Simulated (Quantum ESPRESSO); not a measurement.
# Counting the atoms in a cell of CaFe₂As₂

CaFe₂As₂ in the tetragonal space group I4/mmm, with a = 3.992 Å and c = 10.464 Å. This is the relaxed structure, by PBE in Quantum ESPRESSO.

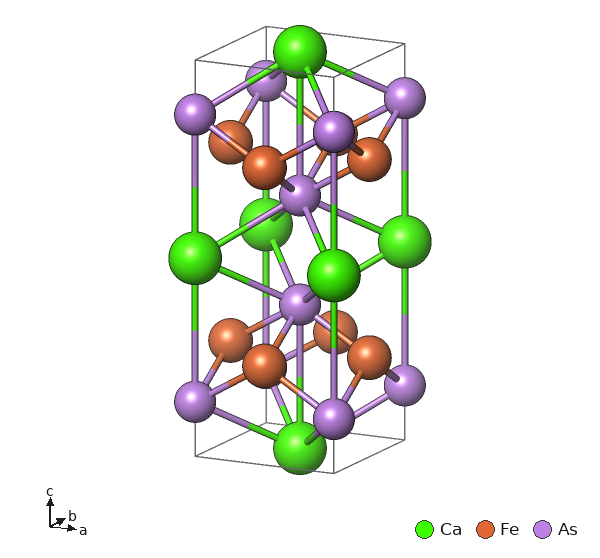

The picture shows more atoms than one cell owns: a corner is shared by eight cells, an edge by four and a face by two. That gives:

| element | place | drawn | share of each | atoms |
| --- | --- | --- | --- | --- |
| Ca | on an edge | 4 | 1/4 | 1 |
| Ca | on a face | 2 | 1/2 | 1 |
| Fe | on a face | 8 | 1/2 | 4 |
| As | on an edge | 8 | 1/4 | 2 |
| As | inside | 2 | 1 | 2 |

So the cell holds 2 Ca, 4 Fe and 4 As, which is two formula units of CaFe₂As₂.

Its volume is 166.72 Å³ and the atoms in it weigh 603.22 u, so the density is 603.22 × 1.6605 / 166.72 = 6.01 g/cm³.

Measured cost: 16 min on 8 MPI ranks of Arm Neoverse V1, shared host (Quantum ESPRESSO's pw.x, cell relaxation, PBE, spin-polarised, CaFe2As2, 5 atoms, k-mesh 6×6×6, cutoff 612.3 eV).

[This study's Quantum ESPRESSO runs used version 7.5.]
